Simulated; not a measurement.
# Gd₂TeO₂: which moments are parallel?

Gd₂TeO₂, tetragonal, space group I4/mmm (No. 139). Collinear spins, LDA+U. Red arrows stand for moments up, blue ones for moments down; the arrows' direction in space is only a way to draw them. Other atoms are drawn small. Thin lines mark a cell that repeats in the calculation.

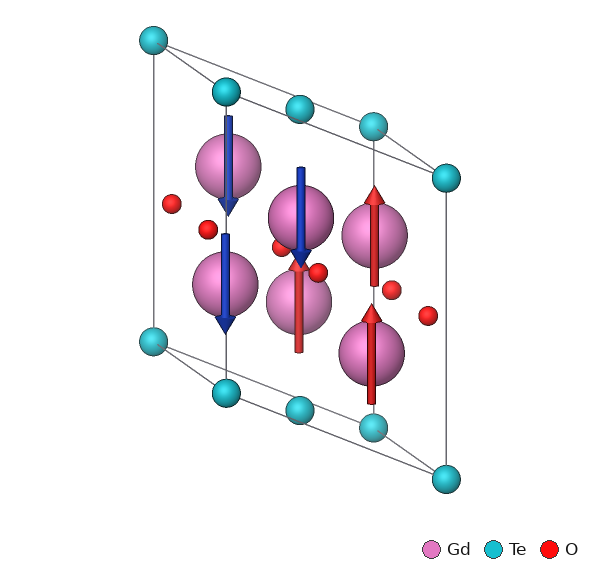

The Gd atoms carry 6.85 μB each, as the program attributes them to the atoms. Counted once each, as many moments point up as down, so the order is antiferromagnetic; the picture shows some atoms more than once. Seen from any one Gd atom, of the 4 Gd at 3.59 Å, 2 are parallel and 2 antiparallel; all four Gd at 3.96 Å are antiparallel; the one Gd at 4.03 Å is antiparallel. Whether this order is the lowest in energy takes runs of other orders to tell.

Run time: 4.7 min on 4 threads of Arm Neoverse V2, shared host (SCF and magnetic anisotropy, from a saved state, LDA+U, spin-polarised, Gd2TeO2, 10 atoms, k-mesh 10×10×5, cutoff 420 eV). The earlier runs whose files it reads are not counted.
